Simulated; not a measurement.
## Run report: C₂H₆BiCl, single-point calculation

C₂H₆BiCl, computed with RKS PBE-QIDH (frozen core)/def2-TZVP.

The geometry comes from this level: B3LYP-D4/def2-SVP.

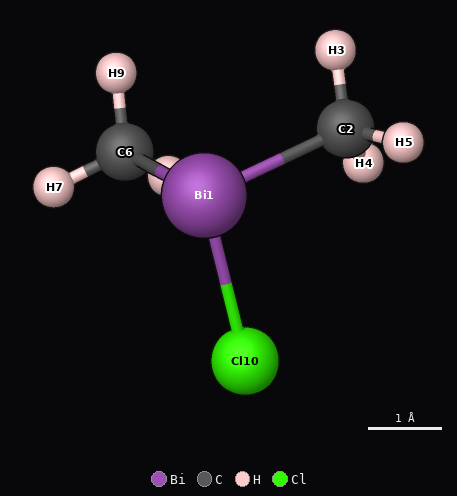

**Figure 1.** The structure as given in the input (ball-and-stick view, seen at a tilt; atoms are numbered from 1 in the order of the input). Sticks mark near contacts. Bond lengths as drawn: Bi–C 2.29 Å, Bi–Cl 2.51 Å and C–H 1.10 Å.

## Summary

| quantity | value |
| --- | --- |
| outcome | converged |
| total energy | −20521.8249 eV |
| mean-field energy | −20511.9323 eV |
| SCF solution under orbital rotations | stable |
| hardware | 4 threads of Arm Neoverse V1, 23 GiB of memory available, shared host |
| wall time | 4.8 s (CPU time 16 s) |
| peak memory | 0.43 GiB |

## Input
```yaml
crystal:
  periodic: [false, false, false]
  atoms:
    - {symbol: Bi, position_ang: [-0.340529, -0.591132, 1.245287]}
    - {symbol: C, position_ang: [1.587335, -0.548461, 0.010132]}
    - {symbol: H, position_ang: [2.072699, 0.432026, 0.132276]}
    - {symbol: H, position_ang: [1.307706, -0.708714, -1.039860]}
    - {symbol: H, position_ang: [2.261409, -1.348023, 0.347505]}
    - {symbol: C, position_ang: [-1.267626, 1.097883, 0.008249]}
    - {symbol: H, position_ang: [-2.330642, 1.197824, 0.268077]}
    - {symbol: H, position_ang: [-1.162518, 0.833693, -1.052754]}
    - {symbol: H, position_ang: [-0.736453, 2.038075, 0.223367]}
    - {symbol: Cl, position_ang: [-1.391381, -2.403170, -0.142289]}
basis:
  gaussian: {orbitals: def2-TZVP, initial_orbitals: start.molden}
hamiltonian: {xc: {name: PBE-QIDH}}
scf: {omitted_lower_state_checks: [starts]}
```

Launch command:
```bash
dft run in.yaml --threads 4 --pin off --events-out ev --progress --plain --max-ram 3916MiB
```

## What the program printed
```
Functional definition: PBE-QIDH
  name "PBE-QIDH"
  cite "Brémond, Sancho-García, Pérez-Jiménez & Adamo, J. Chem. Phys. 141, 031101 (2014) doi:10.1063/1.4890314"
  cite "Perdew, Burke & Ernzerhof, Phys. Rev. Lett. 77, 3865 (1996) doi:10.1103/PhysRevLett.77.3865"
  parameter a = 3^(-1/3)
  parameter c = 1/3
  exchange = (1 - a)*pbe_x + a*exact_x
  correlation = (1 - c)*pbe_c + c*(mp2_os + mp2_ss)
these checks for a lower state are left out or cut short: starts
1373 factors; integrals over basis functions are off by at most 1.3e-3 eV
mean field evaluation 1: about -20511.6253 eV, gradient 1.8e1 eV
mean field evaluation 2: about -20511.8979 eV, gradient 3.4e-1 eV
mean field evaluation 4: about -20511.9323 eV, gradient 1.4e-3 eV
mean field evaluation 8: about -20511.9323 eV, gradient 1.6e-6 eV
mean field -20511.93227877 eV, -753.7996077578 hartree, gradient 1.6e-6 eV, S^2 0.000000; 0 other end points of the search recorded, 0 dependent functions left out
11 core orbitals not correlated: weight in the atoms' cores, before any rotation towards them, 1.000 or more for the frozen orbitals, at most 0.000 for the correlated occupied ones
reference -20511.93229199 eV, -753.7996082437 hartree; 18, 18 occupied and 156, 156 virtual orbitals, 1373 factors
second order -29.67781945 eV of doubles, -0.00000000 eV of singles
Total energy: -20521.82489848 eV, -754.1631548265 hartree
Checks for a lower state left out: starts
```
